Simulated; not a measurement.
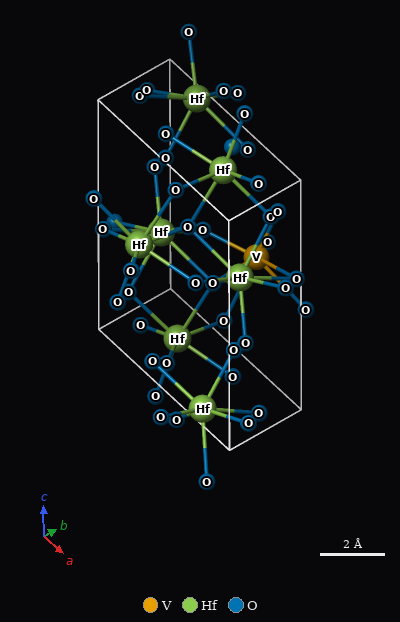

*The starting structure (ball-and-stick view of the cell of the calculation, seen slightly off an axis; bonded neighbours outside the cell are drawn too).*

# Geometry relaxation of Hf7VO16 (charge +1) (part 1 of 3)

System: Hf7VO16 (defect cell, 24 atoms in the cell, total charge +1).
Method: DFT PBE, scalar-relativistic, plane waves, PAW, spin-polarised.

The structure derives from a Materials Project entry. It belongs to a series of runs on one base structure; here: V_Hf, charge +1, atoms relaxed at the host's cell.

Input file
```yaml
crystal:
  lattice:
    - [4.2678165505, 0.0, 5.2715618527]
    - [-5.1609167955, 5.2121152647, 0.0053389046]
    - [-5.1609167955, -5.2121152647, 0.0053389046]
  atoms:
    - { symbol: V, position: [0.6866275236, 0.950676656, 0.5078634563], spin: 2.0 }
    - { symbol: Hf, position: [0.7109870393, 0.4462323377, 0.988858993] }
    - { symbol: Hf, position: [0.7878919184, 0.0124323403, 0.0674739462] }
    - { symbol: Hf, position: [0.7967179696, 0.5202998999, 0.5536124329] }
    - { symbol: Hf, position: [0.2954606503, 0.5580369425, 0.0163733698] }
    - { symbol: Hf, position: [0.2822095156, 0.0530274931, 0.5087364898] }
    - { symbol: Hf, position: [0.2116366434, 0.485747431, 0.4475618977] }
    - { symbol: Hf, position: [0.2133899434, 0.9875644788, 0.9426573705] }
    - { symbol: O, position: [0.9684952516, 0.1265164895, 0.3968262235] }
    - { symbol: O, position: [0.9747735816, 0.6316733507, 0.8923074766] }
    - { symbol: O, position: [0.5342432493, 0.6246164172, 0.3716523888] }
    - { symbol: O, position: [0.5322808457, 0.1144540557, 0.866262514] }
    - { symbol: O, position: [0.0290455617, 0.3628207242, 0.1131988127] }
    - { symbol: O, position: [0.045741576, 0.8561652823, 0.6191809885] }
    - { symbol: O, position: [0.4718422348, 0.8926506605, 0.1280955258] }
    - { symbol: O, position: [0.4764288022, 0.3876084783, 0.6283680301] }
    - { symbol: O, position: [0.3565934854, 0.8094616807, 0.4773349865] }
    - { symbol: O, position: [0.3532943436, 0.3055893838, 0.9834060528] }
    - { symbol: O, position: [0.1491615942, 0.5169319268, 0.6945570811] }
    - { symbol: O, position: [0.137908553, 0.0151946239, 0.1873860643] }
    - { symbol: O, position: [0.6453987804, 0.6943907651, 0.0113201794] }
    - { symbol: O, position: [0.6429849905, 0.1851212587, 0.5084617433] }
    - { symbol: O, position: [0.8393349005, 0.9767593423, 0.7826919647] }
    - { symbol: O, position: [0.8575510459, 0.4860279809, 0.3058120118] }
  host:
    lattice:
      - [5.1609167955, 0.0, -0.0053389046]
      - [0.0, 5.2121152647, 0.0]
      - [-0.893100245, 0.0, 5.2769007573]
    atoms:
      - { symbol: Hf, position: [0.2757342939, 0.4570632233, 0.7083729902] }
      - { symbol: Hf, position: [0.7242657061, 0.9570632233, 0.7916270098] }
      - { symbol: Hf, position: [0.7242657061, 0.5429367767, 0.2916270098] }
      - { symbol: Hf, position: [0.2757342939, 0.0429367767, 0.2083729902] }
      - { symbol: O, position: [0.4491832226, 0.742786629, 0.9766468631] }
      - { symbol: O, position: [0.5508167774, 0.242786629, 0.5233531369] }
      - { symbol: O, position: [0.5508167774, 0.257213371, 0.0233531369] }
      - { symbol: O, position: [0.4491832226, 0.757213371, 0.4766468631] }
      - { symbol: O, position: [0.0671205964, 0.3286479023, 0.3484179355] }
      - { symbol: O, position: [0.9328794036, 0.8286479023, 0.1515820645] }
      - { symbol: O, position: [0.9328794036, 0.6713520977, 0.6515820645] }
      - { symbol: O, position: [0.0671205964, 0.1713520977, 0.8484179355] }
total_charge: 1
basis:
  ecutwfc: 420
  xc_grid: 2
kpoints:
  mp_grid: { grid: [2, 2, 2], shift: [0.5, 0.5, 0.5] }
hamiltonian:
  xc: pbe
scf:
  occupations: { method: gaussian, width: 0.02 }
  lower_state_search: "off"
output:
  forces: true
  stress: false
  eigenvalues: true
  populations: true
  charged_corrections:
    defect_position: [0.70837299, 0.94485096, 0.48778774]
    epsilon: [[21.7109, 0.0, 1.5798], [0.0, 19.8712, 0.0], [1.5798, 0.0, 16.4012]]
magnetization:
  spin_polarized: true
relax:
  adjacent_minimum: "off"
  f_tol: 0.03
  max_steps: 40
```

Run on 8 threads of Arm Neoverse V1, 24 GiB of memory available, shared host.

Launch command:
```bash
dft run input.yaml --threads 8 --pin off --max-ram 16384MiB --backend cpu --events-out ev --progress --plain --runs-dir out
```

Output
```
Engine: dft, aarch64-unknown-linux-gnu
Pseudopotentials: kind: paw
Pseudopotential: V, paw, valence charge 13, recommended cutoff 420 eV (normal), V.paw
Pseudopotential: Hf, paw, valence charge 26, recommended cutoff 420 eV (normal), Hf.paw
Pseudopotential: O, paw, valence charge 6, recommended cutoff 420 eV (normal), O.paw
Functional definition: PBE
  parameter kappa = 0.804
  parameter beta = 0.06672455060314922
  exchange = pbe_x(kappa = kappa, mu = beta*pi^2/3)
  correlation = pbe_c(beta = beta)
Crystal: 24 atoms, lattice volume = 283.840 Å³
Basis set: ecut = 420 eV, 5549 PW (Γ), exchange–correlation on 96×100×100 points (8 copies of the dense FFT grid, shifted against one another)
Bands: 176, of which v1, the nominal top of the filled ones, is band 145 counted from 1 (144 counted from 0)
Symmetry: 1 space group operations
Space group: P1 (ITA 1), of the structure as read, at distance tolerance 6.6e-5 Å
Magnetic group: BNS 1.1 (UNI 1), of the structure as read, at distance tolerance 6.6e-5 Å
k-points: 4 of 8 (time reversal used)
Non-local potential: V, projectors of the file, l = 0: 3, l = 1: 2, l = 2: 3, l = 3: 1
Non-local potential: Hf, projectors of the file, l = 0: 3, l = 1: 2, l = 2: 2, l = 3: 3
Non-local potential: O, projectors of the file, l = 0: 2, l = 1: 2, l = 2: 1
PAW form: soft (Blöchl's): semilocal exchange-correlation on the pseudo side does not see the compensation charge
PAW one-centre angular grid: V, 590 points (default); XC on 64 Gauss nodes
PAW one-centre angular grid: Hf, 590 points (default); XC on 64 Gauss nodes
PAW one-centre angular grid: O, 110 points (default); XC on 64 Gauss nodes
Initial density: superposition of atomic densities (chi_scale 0.1, normalization cell, long waves kept (reshape's long-wave potential 0.14 eV rms))
Starting moments: Σ|m| = 2 μB on 1 of 24 sites
Initial wavefunctions: pseudopotential atomic-orbital guess
Functional: x = pbe(κ = 0.804, μ = 0.2195149727645171), c = pbe(β = 0.06672455060314922)
SCF iter   1: F=—  HF=-122107.172843 eV  |F-HF|=—  |Δ(HF+E_count)|=         —  Δρ=7.65e-2 (↑7.65e-2 ↓4.90e-2)  dr2=5.27e1  dr2_m=2.80e0  M=0.000 μB ∫|m|=0.541 μB  β_m=0.30  ethr=3.10e-3  ⟨swp⟩=5.0  Hψ=4139  notcnv=0  defer=83
preconditioner: auto → Resta (q_TF=auto, 2.738 Å⁻¹)  ε∞=4.7  [insulator: Δε(μ)=2.435 eV  Ē_g=18.777 eV  σ=0.020 eV  W_gap=1.00  n_scr=100 (ndim 8)  ℏωp=36.3 eV  f_vac=0.010  D(μ)=0.00/eV (n_scr^D=0)  ε∞_Penn≈4.7]
spin=Collinear: Resta preconditioning applied to the charge; magnetization (m = ρ↑ − ρ↓) channel mixes plain (no charge-response kernel on spin).
SCF iter   2: F=—  HF=-122098.447502 eV  |F-HF|=—  |Δ(HF+E_count)|=    8.73e0  Δρ=3.70e-2 (↑3.68e-2 ↓3.70e-2)  dr2=1.41e1  dr2_m=9.76e-1  M=0.000 μB ∫|m|=0.910 μB  β_m=0.30  ethr=3.10e-3  ⟨swp⟩=3.0  Hψ=2836  notcnv=0  defer=205
SCF iter   3: F=—  HF=-122095.257733 eV  |F-HF|=—  |Δ(HF+E_count)|=    3.19e0  Δρ=2.43e-2 (↑2.43e-2 ↓2.23e-2)  dr2=4.57e0  dr2_m=6.04e-1  M=0.000 μB ∫|m|=0.738 μB  β_m=0.30  ethr=3.10e-3  ⟨swp⟩=3.2  Hψ=2589  notcnv=0  defer=207
SCF iter   4: F=—  HF=-122094.198868 eV  |F-HF|=—  |Δ(HF+E_count)|=    1.06e0  Δρ=1.89e-2 (↑8.01e-3 ↓1.89e-2)  dr2=1.60e0  dr2_m=2.53e-1  M=0.000 μB ∫|m|=0.825 μB  β_m=0.30  ethr=1.57e-3  ⟨swp⟩=3.1  Hψ=2541  notcnv=0  defer=207
SCF iter   5: F=—  HF=-122094.251524 eV  |F-HF|=—  |Δ(HF+E_count)|=   5.27e-2  Δρ=1.87e-2 (↑1.87e-2 ↓6.04e-3)  dr2=1.20e0  dr2_m=2.66e-1  M=0.000 μB ∫|m|=0.501 μB  β_m=0.30  ethr=5.51e-4  ⟨swp⟩=3.0  Hψ=2599  notcnv=0  defer=208
SCF iter   6: F=—  HF=-122094.203333 eV  |F-HF|=—  |Δ(HF+E_count)|=   4.82e-2  Δρ=1.02e-2 (↑1.02e-2 ↓6.21e-3)  dr2=1.82e-1  dr2_m=1.35e-1  M=0.000 μB ∫|m|=0.482 μB  β_m=0.30  ethr=4.14e-4  ⟨swp⟩=2.4  Hψ=1298  notcnv=0  defer=208
SCF iter   7: F=—  HF=-122094.251750 eV  |F-HF|=—  |Δ(HF+E_count)|=   4.84e-2  Δρ=7.77e-3 (↑3.75e-3 ↓7.77e-3)  dr2=1.21e-1  dr2_m=7.33e-2  M=0.000 μB ∫|m|=0.451 μB  β_m=0.30  ethr=6.28e-5  ⟨swp⟩=3.0  Hψ=2440  notcnv=0  defer=208
Mixer restart at iter 7: flushing history
spin-set hold released at iteration 7 (site moments contracting): the magnetisation degrees of freedom join the quasi-Newton model from the next iteration; the mixer history was flushed
SCF iter   8: F=—  HF=-122094.259283 eV  |F-HF|=—  |Δ(HF+E_count)|=   7.53e-3  Δρ=6.71e-3 (↑6.71e-3 ↓3.03e-3)  dr2=7.43e-2  dr2_m=5.72e-2  M=0.000 μB ∫|m|=0.357 μB  β_m=0.38  ethr=4.18e-5  ⟨swp⟩=3.0  Hψ=2408  notcnv=0  defer=208
SCF iter   9: F=—  HF=-122094.269118 eV  |F-HF|=—  |Δ(HF+E_count)|=   9.83e-3  Δρ=5.19e-3 (↑1.91e-3 ↓5.19e-3)  dr2=6.01e-2  dr2_m=2.94e-2  M=0.000 μB ∫|m|=0.318 μB  β_m=0.23  ethr=2.56e-5  ⟨swp⟩=3.0  Hψ=2408  notcnv=0  defer=208
SCF iter  10: F=—  HF=-122094.276815 eV  |F-HF|=—  |Δ(HF+E_count)|=   7.70e-3  Δρ=2.08e-3 (↑2.03e-3 ↓2.08e-3)  dr2=2.99e-3  dr2_m=1.05e-2  M=0.000 μB ∫|m|=0.204 μB  β_m=0.42  ethr=2.07e-5  ⟨swp⟩=2.0  Hψ=1841  notcnv=0  defer=208
SCF iter  11: F=—  HF=-122094.284633 eV  |F-HF|=—  |Δ(HF+E_count)|=   7.82e-3  Δρ=6.19e-4 (↑5.47e-4 ↓6.19e-4)  dr2=8.28e-4  dr2_m=6.81e-4  M=0.000 μB ∫|m|=0.066 μB  β_m=0.66  ethr=1.03e-6  ⟨swp⟩=2.0  Hψ=2582  notcnv=0  defer=208
SCF iter  12: F=—  HF=-122094.285239 eV  |F-HF|=—  |Δ(HF+E_count)|=   6.06e-4  Δρ=2.79e-4 (↑2.79e-4 ↓1.77e-4)  dr2=4.24e-4  dr2_m=4.96e-5  M=0.000 μB ∫|m|=0.019 μB  β_m=0.58  ethr=2.86e-7  ⟨swp⟩=2.0  Hψ=2340  notcnv=0  defer=208
SCF iter  13: F=—  HF=-122094.285218 eV  |F-HF|=—  |Δ(HF+E_count)|=   2.09e-5  Δρ=1.03e-4 (↑1.03e-4 ↓5.87e-5)  dr2=4.02e-5  dr2_m=9.60e-6  M=0.000 μB ∫|m|=0.008 μB  β_m=0.70  ethr=1.46e-7  ⟨swp⟩=2.0  Hψ=2103  notcnv=0  defer=208
iter 14 did not close the SCF: its close was put off for a magnetic moment that had not settled (scf_convergence_deferred on its scf_iter line)
SCF iter  14: F=-122094.285232 eV  HF=-122094.285234 eV  |F-HF|=2.50e-6  |Δ(HF+E_count)|=   1.61e-5  Δρ=4.53e-5 (↑3.45e-5 ↓4.53e-5)  dr2=7.55e-6  dr2_m=2.05e-6  M=0.000 μB ∫|m|=0.004 μB  β_m=0.85  ethr=7.76e-9  ⟨swp⟩=11.1  Hψ=6087  notcnv=0
iter 15 did not close the SCF: its close was put off for a magnetic moment that had not settled (scf_convergence_deferred on its scf_iter line)
SCF iter  15: F=-122094.285231 eV  HF=-122094.285239 eV  |F-HF|=7.52e-6  |Δ(HF+E_count)|=   4.22e-6  Δρ=2.65e-5 (↑2.65e-5 ↓2.64e-5)  dr2=7.10e-6  dr2_m=1.50e-7  M=0.000 μB ∫|m|=0.001 μB  β_m=0.69  ethr=2.60e-9  ⟨swp⟩=3.0  Hψ=4666  notcnv=0
SCF iter  16: F=-122094.285237 eV  HF=-122094.285237 eV  |F-HF|=1.12e-8  |Δ(HF+E_count)|=   1.54e-6  Δρ=5.43e-6 (↑5.43e-6 ↓4.78e-6)  dr2=2.01e-7  dr2_m=2.49e-8  M=0.000 μB ∫|m|=0.000 μB  ethr=2.45e-9  ⟨swp⟩=1.8  Hψ=3840  notcnv=0
WARN: the starting moments were not kept: the SCF closed with an absolute magnetisation of 2.4e-4 μB, where they sum to 2 μB in size (1 site). That is at most 0.1 of that sum. Measured as dr2_m measures the in/out step, that magnetisation stands 7.6e-9 eV from none, at or under the dr2_threshold of 2.3e-5 eV: it is no larger than a step whose dr2_m would equal this threshold. The system may hold no moment; this SCF shows only that its start led to no more than that. To try another start: raise the starting moments (crystal.atoms[].spin, magnetization.per_species, magnetization.initial_magnetization, or on a non-collinear deck that types none of these the spinor_matrix: blocks that start its atoms; where the total moment is fixed, keep their sum and leave initial_magnetization as it is; typed ones take the place of any that the run laid by itself, positive ones on a crystal's lanthanoids without a Hubbard term where scf.initial_density.shell_occupations: [] is typed) or, if the notice of its spin-set hold's release reads "site moments contracting" or "site moments show no strong build", lengthen the hold (scf.mixing.spin_hold: { on: { confirm: 4 } }). Each may lead to a state that holds a moment. A second SCF, from the converged charge density, with the starting moments and any scf.initial_density.shell_occupations laid on it anew, would have followed, and was not run: the deck does not ask for one (magnetization.retry_lost_moments is false, the default). To let it run, set magnetization.retry_lost_moments: true and run the deck again, where that key's refused combinations let it; where memory then withholds it, that run's warning says so.
SCF 1 converged in 16 iterations: F = -122094.285237 eV  dr2 = 2.01e-7
  greatest PAW one-centre occupation: 1.000 electrons in one spin orbital (limit 2), on the V atom at site 0 (counted from 0), in its partial waves of l = 0
relax step   1: F+E_penalty+E_count = -122094.28523711 eV  Δ(F+E_penalty+E_count) = +0.000e0 eV  max|allowed force component| = 1.619e0 eV/Å  Δτ_max = 0.0000 Å  (16 SCF iters, dr2 threshold 2.25e-5 eV, accepted)
Initial density: handed on by an earlier stage of this run
Starting moments: Σ|m| = 2 μB on 1 of 24 sites; this step starts from the density that it was given
Initial wavefunctions: those handed on with the density
iter 1 solved again at ethr=2.50e-5 eV; its pass at ethr=3.10e-3 eV (dr2=7.25e-2 eV) is discarded
SCF iter   1: F=—  HF=-122094.566187 eV  |F-HF|=—  |Δ(HF+E_count)|=         —  Δρ=3.80e-3 (↑3.80e-3 ↓3.65e-3)  dr2=7.21e-2  dr2_m=1.12e-2  M=0.000 μB ∫|m|=0.011 μB  β_m=0.30  ethr=2.50e-5  ⟨swp⟩=2.0  Hψ=4136  notcnv=0  defer=208
preconditioner: auto → Resta (q_TF=auto, 2.738 Å⁻¹)  ε∞=5.5  [insulator: Δε(μ)=1.464 eV  Ē_g=17.023 eV  σ=0.020 eV  W_gap=1.00  n_scr=100 (ndim 8)  ℏωp=36.1 eV  f_vac=0.086  D(μ)=0.00/eV (n_scr^D=0)  ε∞_Penn≈5.5]
spin=Collinear: Resta preconditioning applied to the charge; magnetization (m = ρ↑ − ρ↓) channel mixes plain (no charge-response kernel on spin).
SCF iter   2: F=—  HF=-122094.560182 eV  |F-HF|=—  |Δ(HF+E_count)|=   6.01e-3  Δρ=2.60e-3 (↑2.60e-3 ↓2.50e-3)  dr2=2.99e-2  dr2_m=5.76e-3  M=0.000 μB ∫|m|=0.008 μB  β_m=0.56  ethr=2.48e-5  ⟨swp⟩=2.0  Hψ=1258  notcnv=0  defer=208
SCF iter   3: F=—  HF=-122094.558786 eV  |F-HF|=—  |Δ(HF+E_count)|=   1.40e-3  Δρ=8.80e-4 (↑8.80e-4 ↓8.69e-4)  dr2=6.98e-3  dr2_m=2.33e-4  M=0.000 μB ∫|m|=0.002 μB  β_m=0.52  ethr=1.03e-5  ⟨swp⟩=2.0  Hψ=2312  notcnv=0  defer=208
SCF iter   4: F=—  HF=-122094.558399 eV  |F-HF|=—  |Δ(HF+E_count)|=   3.87e-4  Δρ=5.15e-4 (↑5.15e-4 ↓5.15e-4)  dr2=3.97e-3  dr2_m=1.86e-5  M=0.000 μB ∫|m|=0.001 μB  β_m=0.45  ethr=2.41e-6  ⟨swp⟩=2.0  Hψ=2400  notcnv=0  defer=208
SCF iter   5: F=—  HF=-122094.558105 eV  |F-HF|=—  |Δ(HF+E_count)|=   2.94e-4  Δρ=1.54e-4 (↑1.54e-4 ↓1.54e-4)  dr2=2.63e-4  dr2_m=1.17e-6  M=0.000 μB ∫|m|=0.001 μB  β_m=0.53  ethr=1.37e-6  ⟨swp⟩=2.0  Hψ=1418  notcnv=0  defer=208
SCF iter   6: F=-122094.558089 eV  HF=-122094.558110 eV  |F-HF|=2.10e-5  |Δ(HF+E_count)|=   5.15e-6  Δρ=7.13e-5 (↑7.12e-5 ↓7.13e-5)  dr2=6.55e-5  dr2_m=2.28e-7  M=0.000 μB ∫|m|=0.000 μB  ethr=3.45e-8  ⟨swp⟩=8.4  Hψ=5515  notcnv=0
the starting moments were not kept: the SCF closed with an absolute magnetisation of 2.3e-4 μB, where they sum to 2 μB in size (1 site). That is at most 0.1 of that sum. Measured as dr2_m measures the in/out step, that magnetisation stands 9.4e-9 eV from none, at or under the dr2_threshold of 1.0e-4 eV: it is no larger than a step whose dr2_m would equal this threshold.
SCF 2 converged in 6 iterations: F = -122094.558089 eV  dr2 = 6.55e-5
[... from here on the iterations of each SCF are left out, up to the last one ...]
relax step   2: F+E_penalty+E_count = -122094.55808886 eV  Δ(F+E_penalty+E_count) = -2.729e-1 eV  max|allowed force component| = 7.969e-1 eV/Å  Δτ_max = 0.0848 Å  (6 SCF iters, dr2 threshold 1.00e-4 eV, accepted)
[... from here on the SCF iterations and repeated set-up lines of each step are left out, up to the last step ...]
SCF 3 converged in 6 iterations: F = -122094.604247 eV  dr2 = 2.50e-5
relax step   3: F+E_penalty+E_count = -122094.60424684 eV  Δ(F+E_penalty+E_count) = -4.616e-2 eV  max|allowed force component| = 4.364e-1 eV/Å  Δτ_max = 0.0445 Å  (6 SCF iters, dr2 threshold 3.97e-5 eV, accepted)
SCF 4 converged in 8 iterations: F = -122094.620460 eV  dr2 = 7.85e-6
relax step   4: F+E_penalty+E_count = -122094.62046038 eV  Δ(F+E_penalty+E_count) = -1.621e-2 eV  max|allowed force component| = 3.834e-1 eV/Å  Δτ_max = 0.1454 Å  (8 SCF iters, dr2 threshold 4.61e-5 eV, accepted)
SCF 5 converged in 7 iterations: F = -122094.645367 eV  dr2 = 3.14e-6
relax step   5: F+E_penalty+E_count = -122094.64536678 eV  Δ(F+E_penalty+E_count) = -2.491e-2 eV  max|allowed force component| = 1.696e-1 eV/Å  Δτ_max = 0.0547 Å  (7 SCF iters, dr2 threshold 4.41e-5 eV, accepted)
SCF 6 converged in 8 iterations: F = -122094.659488 eV  dr2 = 1.89e-6
relax step   6: F+E_penalty+E_count = -122094.65948793 eV  Δ(F+E_penalty+E_count) = -1.412e-2 eV  max|allowed force component| = 1.066e-1 eV/Å  Δτ_max = 0.0788 Å  (8 SCF iters, dr2 threshold 5.63e-6 eV, accepted)
SCF 7 converged in 8 iterations: F = -122094.662007 eV  dr2 = 5.87e-7
relax step   7: F+E_penalty+E_count = -122094.66200709 eV  Δ(F+E_penalty+E_count) = -2.519e-3 eV  max|allowed force component| = 6.397e-2 eV/Å  Δτ_max = 0.0414 Å  (8 SCF iters, dr2 threshold 2.22e-6 eV, accepted)
SCF 8 converged in 7 iterations: F = -122094.663479 eV  dr2 = 2.37e-7
relax step   8: F+E_penalty+E_count = -122094.66347904 eV  Δ(F+E_penalty+E_count) = -1.472e-3 eV  max|allowed force component| = 1.518e-2 eV/Å  Δτ_max = 0.0089 Å  (7 SCF iters, dr2 threshold 1.47e-6 eV, accepted)
iter 1 solved again at ethr=8.17e-11 eV; its pass at ethr=3.10e-3 eV (dr2=2.37e-7 eV) is discarded
```

Time and hardware: the PBE relaxation behind this (24 atoms in its input) took 2 min of wall time on 8 threads of Arm Neoverse V1. The machine was shared, and the program was a development build.
